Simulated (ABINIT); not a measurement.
# Positron calculation, with input and output: Mo2Rh (part 1 of 2)

Mo2Rh (Fmmm, 3 atoms in the cell), computed with Kohn-Sham DFT of a periodic cell, LDA, JTH PAW LDA v2.0, no spin polarisation (ABINIT 10.8.3).

The structure derives from a Materials Project entry.

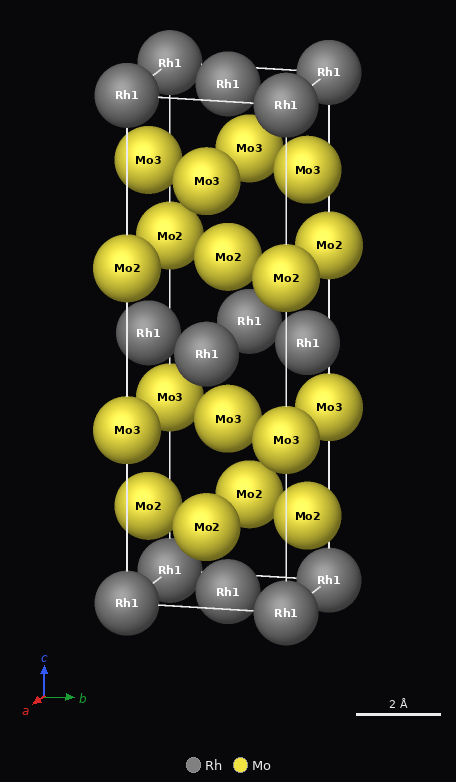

**Figure 1.** The input geometry (spheres-only view of the cell 4 times as large as that of the calculation, set on its symmetry axes, seen slightly off an axis; atoms are numbered from 1 in the order of the input). An atom can appear more than once, as a periodic image.

The input:
```
ndtset 2

pp_dirpath "./"
pseudos "Rh.LDA_PW-JTH.xml, Mo.LDA_PW-JTH.xml"

acell 3*1.0 Angstrom
rprim
     0.0000000000     1.9737520000     6.2088030000
     1.8753320000     0.0000000000     6.2088030000
     1.8753320000     1.9737520000     0.0000000000
ntypat 2
znucl 45 42
natom 3
typat 1 2 2
chkprim 0
chksymtnons 0
tolsym 1.0e-6
xred
            0.0            0.0            0.0
   0.6594210000   0.6594210000   0.3405790000
   0.3405790000   0.3405790000   0.6594210000

ecut 353.748021 eV
pawecutdg 26.0

ixc 7

nstep 80

iomode 3
prteig 0
prtebands 0
prtwf 0

kptopt1 1
ngkpt1 7 7 7
nshiftk1 1
shiftk1 0.0 0.0 0.0
nband1 27
occopt1 3
tsmear1 0.00499791
tolvrs1 1.0e-10
prtden1 1

positron2 1
ixcpositron2 1
getden2 1
kptopt2 0
nkpt2 1
kpt2 0.0 0.0 0.0
nband2 1
occopt2 2
occ2 1.0
posocc2 1.0
toldfe2 1.0e-7
nline2 10
nnsclo2 2
optforces2 0
optstress2 0
prtden2 0
```

Run on 1 thread of Arm Neoverse V1, 112 GiB of memory available, shared host.

Launch command:
```bash
abinit run.abi > log 2>&1
```

What the program printed:
```
.Version 10.8.3 of ABINIT
 DATASET    1 : space group Fm m m (# 69); Bravais oF (face-center ortho.)
================================================================================
 Values of the parameters that define the memory need for DATASET  1.
     intxc =       0    ionmov =       0      iscf =      17    lmnmax =      18
     lnmax =       6     mgfft =      40  mpssoang =       3    mqgrid =    3001
     natom =       3  nloc_mem =       2    nspden =       1   nspinor =       1
    nsppol =       1      nsym =       8    n1xccc =       1    ntypat =       2
    occopt =       3   xclevel =       1
       mpw =         704          nfft =       64000          nkpt =          64
 PAW method is used; the additional fine FFT grid is defined by:
   mgfftf=        60    nfftf =    216000
================================================================================
================================================================================

 DATASET    2 : space group Fm m m (# 69); Bravais oF (face-center ortho.)
================================================================================
 Values of the parameters that define the memory need for DATASET  2.
     intxc =       0    ionmov =       0      iscf =      17    lmnmax =      18
     lnmax =       6     mgfft =      40  mpssoang =       3    mqgrid =    3001
     natom =       3  nloc_mem =       2    nspden =       1   nspinor =       1
    nsppol =       1      nsym =       8    n1xccc =       1    ntypat =       2
    occopt =       2   xclevel =       1
       mpw =         343          nfft =       64000          nkpt =           1
 PAW method is used; the additional fine FFT grid is defined by:
   mgfftf=        60    nfftf =    216000
================================================================================
================================================================================

--------------------------------------------------------------------------------
------------- Echo of variables that govern the present computation ------------
--------------------------------------------------------------------------------
 -outvars: echo values of preprocessed input variables --------
            acell      1.8897261259E+00  1.8897261259E+00  1.8897261259E+00 Bohr
              amu      1.02905500E+02  9.59400000E+01
          chkprim           0
      chksymtnons           0
             ecut      1.30000000E+01 Hartree
           getden1          0
           getden2          1
                       outvar_i_n : Printing only first  50 k-points.
              ixc           7
           jdtset        1    2
                       outvar_i_n : Printing only first  50 k-points.
           kptopt1          1
           kptopt2          0
         kptrlatt        7    0    0      0    7    0      0    0    7
          kptrlen1     3.60148181E+01
          kptrlen2     3.00000000E+01
            natom           3
            nband1         27
            nband2          1
           ndtset           2
            ngfft          40      40      40
          ngfftdg          60      60      60
             nkpt1         64
             nkpt2          1
            nline1          4
            nline2         10
           nnsclo1          0
           nnsclo2          2
            nstep          80
             nsym           8
           ntypat           2
                       prtocc : prtvol=0, do not print more k-points.
           occopt1          3
           occopt2          2
        optforces1          2
        optforces2          0
        optstress1          1
        optstress2          0
        pawecutdg      2.60000000E+01 Hartree
         positron1          0
         positron2          1
           prtden1          1
           prtden2          0
        prtebands           0
           prteig           0
            prtwf           0
            rprim      0.0000000000E+00  1.9737520000E+00  6.2088030000E+00
                       1.8753320000E+00  0.0000000000E+00  6.2088030000E+00
                       1.8753320000E+00  1.9737520000E+00  0.0000000000E+00
           shiftk1     0.00000000E+00  0.00000000E+00  0.00000000E+00
           shiftk2     5.00000000E-01  5.00000000E-01  5.00000000E-01
          spgroup          69
           toldfe1     0.00000000E+00 Hartree
           toldfe2     1.00000000E-07 Hartree
           tolsym      1.00000000E-06
           tolvrs1     1.00000000E-10
           tolvrs2     0.00000000E+00
           tsmear1     4.99791000E-03 Hartree
           tsmear2     1.00000000E-02 Hartree
            typat      1  2  2
           useylm           1
                       outvars : Printing only first  50 k-points.
           xangst      0.0000000000E+00  0.0000000000E+00  0.0000000000E+00
                       1.8753320000E+00  1.9737520000E+00  8.1884301661E+00
                       1.8753320000E+00  1.9737520000E+00  4.2291758339E+00
            xcart      0.0000000000E+00  0.0000000000E+00  0.0000000000E+00
                       3.5438638752E+00  3.7298507205E+00  1.5473890415E+01
                       3.5438638752E+00  3.7298507205E+00  7.9919840643E+00
             xred      0.0000000000E+00  0.0000000000E+00  0.0000000000E+00
                       6.5942100000E-01  6.5942100000E-01  3.4057900000E-01
                       3.4057900000E-01  3.4057900000E-01  6.5942100000E-01
            znucl       45.00000   42.00000

================================================================================

 chkinp: Checking input parameters for consistency, jdtset=   1.

 chkinp: Checking input parameters for consistency, jdtset=   2.

================================================================================
== DATASET  1 ==================================================================

--- !DatasetInfo
iteration_state: {dtset: 1, }
dimensions: {natom: 3, nkpt: 64, mband: 27, nsppol: 1, nspinor: 1, nspden: 1, mpw: 704, }
cutoff_energies: {ecut:  13.0, pawecutdg:  26.0, }
electrons: {nelect:   4.50000000E+01, charge:   0.00000000E+00, occopt:   3.00000000E+00, tsmear:   4.99791000E-03, }
meta: {optdriver: 0, ionmov: 0, optcell: 0, iscf: 17, paral_kgb: 0, }
...

 Exchange-correlation functional for the present dataset will be:
  LDA: Perdew-Wang 92 LSD fit to Ceperley-Alder data - ixc=7
  J.P.Perdew and Y.Wang, PRB 45, 13244 (1992)

 Real(R)+Recip(G) space primitive vectors, cartesian coordinates (Bohr,Bohr^-1):
 R(1)=  0.0000000  3.7298507 11.7329372  G(1)= -0.1410889  0.1340536  0.0426151
 R(2)=  3.5438639  0.0000000 11.7329372  G(2)=  0.1410889 -0.1340536  0.0426151
 R(3)=  3.5438639  3.7298507  0.0000000  G(3)=  0.1410889  0.1340536 -0.0426151
 Unit cell volume ucvol=  3.1017388E+02 bohr^3
 Angles (23,13,12)=  7.85120572E+01  7.73128088E+01  2.41751340E+01 degrees

 Coarse grid specifications (used for wave-functions):

 getcut: wavevector=  0.0000  0.0000  0.0000  ngfft=  40  40  40
         ecut(hartree)=     13.000   => boxcut(ratio)=   2.00257

 Fine grid specifications (used for densities):

 getcut: wavevector=  0.0000  0.0000  0.0000  ngfft=  60  60  60
         ecut(hartree)=     26.000   => boxcut(ratio)=   2.12404

--- Pseudopotential description ------------------------------------------------
- pspini: atom type   1  psp file is ./Rh.LDA_PW-JTH.xml
 Pseudopotential format is: paw10
 basis_size (lnmax)=  6 (lmn_size= 18), orbitals=   0   0   1   1   2   2
 Spheres core radius: rc_sph= 2.21251062
 Shapefunction is SIN type: shapef(r)=[sin(pi*r/rshp)/(pi*r/rshp)]**2
 Radius for shape functions =  2.00372819
 Compensation charge density is not taken into account in XC energy/potential

- pspini: atom type   2  psp file is ./Mo.LDA_PW-JTH.xml
 Pseudopotential format is: paw10
 basis_size (lnmax)=  6 (lmn_size= 18), orbitals=   0   0   1   1   2   2
 Spheres core radius: rc_sph= 2.20740211
 Shapefunction is SIN type: shapef(r)=[sin(pi*r/rshp)/(pi*r/rshp)]**2
 Radius for shape functions =  1.91008465
 Compensation charge density is not taken into account in XC energy/potential

   3.41187579E+03                                ecore*ucvol(ha*bohr**3)
--------------------------------------------------------------------------------

================================================================================

--- !BeginCycle
iteration_state: {dtset: 1, }
solver: {iscf: 17, nstep: 80, nline: 4, wfoptalg: 10, }
tolerances: {tolvrs: 1.00E-10, }
...

     iter   Etot(hartree)      deltaE(h)  residm     nres2
 ETOT  1  -248.54455089656    -2.485E+02 1.276E+00 6.435E+01
 ETOT  2  -249.95313038676    -1.409E+00 7.895E-02 1.472E+02
 ETOT  3  -249.78174940147     1.714E-01 2.732E-02 4.952E+00
 ETOT  4  -249.79415365160    -1.240E-02 3.164E-02 8.329E+00
 ETOT  5  -249.79167593606     2.478E-03 9.761E-03 3.491E+00
 ETOT  6  -249.78945285301     2.223E-03 6.803E-03 1.133E-01
 ETOT  7  -249.78968714726    -2.343E-04 3.628E-03 1.365E-01
 ETOT  8  -249.78960299326     8.415E-05 2.811E-03 1.238E-02
 ETOT  9  -249.78960168093     1.312E-06 5.058E-03 2.292E-04
 ETOT 10  -249.78960215794    -4.770E-07 2.700E-03 8.060E-05
 ETOT 11  -249.78960214750     1.044E-08 2.857E-03 2.059E-05
 ETOT 12  -249.78960213996     7.541E-09 9.686E-04 8.289E-07
 ETOT 13  -249.78960214280    -2.840E-09 1.320E-03 1.383E-07
 ETOT 14  -249.78960214419    -1.393E-09 8.424E-04 3.663E-08
 ETOT 15  -249.78960214489    -7.028E-10 1.174E-03 2.067E-10
 ETOT 16  -249.78960214545    -5.587E-10 6.489E-04 1.130E-10
 ETOT 17  -249.78960214584    -3.855E-10 8.402E-04 5.254E-12

 At SCF step   17       nres2   =  5.25E-12 < tolvrs=  1.00E-10 =>converged.

 Cartesian components of stress tensor (hartree/bohr^3)
  sigma(1 1)=  5.17178574E-04  sigma(3 2)=  0.00000000E+00
  sigma(2 2)=  5.77124143E-04  sigma(3 1)=  0.00000000E+00
  sigma(3 3)=  5.59631180E-04  sigma(2 1)=  0.00000000E+00

--- !ResultsGS
iteration_state: {dtset: 1, }
comment   : Summary of ground state results
lattice_vectors:
- [  0.0000000,   3.7298507,  11.7329372, ]
- [  3.5438639,   0.0000000,  11.7329372, ]
- [  3.5438639,   3.7298507,   0.0000000, ]
lattice_lengths: [  12.31152,   12.25646,    5.14497, ]
lattice_angles: [ 78.512,  77.313,  24.175, ] # degrees, (23, 13, 12)
lattice_volume:   3.1017388E+02
convergence: {deltae: -3.855E-10, res2:  5.254E-12, residm:  8.402E-04, diffor: null, }
etotal    :  -2.49789602E+02
entropy   :   0.00000000E+00
fermie    :   5.12659197E-01
cartesian_stress_tensor: # hartree/bohr^3
- [  5.17178574E-04,   0.00000000E+00,   0.00000000E+00, ]
- [  0.00000000E+00,   5.77124143E-04,   0.00000000E+00, ]
- [  0.00000000E+00,   0.00000000E+00,   5.59631180E-04, ]
pressure_GPa:  -1.6220E+01
xred      :
- [  0.0000E+00,   0.0000E+00,   0.0000E+00, Rh]
- [  6.5942E-01,   6.5942E-01,   3.4058E-01, Mo]
- [  3.4058E-01,   3.4058E-01,   6.5942E-01, Mo]
cartesian_forces: # hartree/bohr
- [ -6.52667460E-19,   6.20122575E-19,  -0.00000000E+00, ]
- [ -1.00211617E-19,   4.44965477E-20,  -3.91875975E-03, ]
- [  7.52879077E-19,  -6.64619123E-19,   3.91875975E-03, ]
force_length_stats: {min:   9.00292631E-19, max:   3.91875975E-03, mean:   2.61250650E-03, }
...

 Integrated electronic density in atomic spheres:
 ------------------------------------------------
 Atom  Sphere_radius  Integrated_density
    1        2.21251         14.93034285
    2        2.20740         11.23246736
    3        2.20740         11.23246736

================================================================================

 ----iterations are completed or convergence reached----

 Mean square residual over all n,k,spin=   22.883E-07; max=  84.022E-05
 reduced coordinates (array xred) for    3 atoms
       0.000000000000      0.000000000000      0.000000000000
       0.659421000000      0.659421000000      0.340579000000
       0.340579000000      0.340579000000      0.659421000000
 rms dE/dt=  3.0652E-02; max dE/dt=  4.5979E-02; dE/dt below (all hartree)
    1       0.000000000000      0.000000000000      0.000000000000
    2       0.045978562211      0.045978562211      0.000000000000
    3      -0.045978562211     -0.045978562211     -0.000000000000

 cartesian coordinates (angstrom) at end:
    1      0.00000000000000     0.00000000000000     0.00000000000000
    2      1.87533200000000     1.97375200000000     8.18843016612600
    3      1.87533200000000     1.97375200000000     4.22917583387400

 cartesian forces (hartree/bohr) at end:
    1     -0.00000000000000     0.00000000000000    -0.00000000000000
    2     -0.00000000000000     0.00000000000000    -0.00391875975059
    3      0.00000000000000    -0.00000000000000     0.00391875975059
 frms,max,avg= 1.8473211E-03 3.9187598E-03   0.000E+00  0.000E+00  0.000E+00 h/b
```

Cost: the ABINIT run behind this (3 atoms in its input) needed 2.9 min on one thread of Arm Neoverse V1. The machine was shared, so the time is rough.
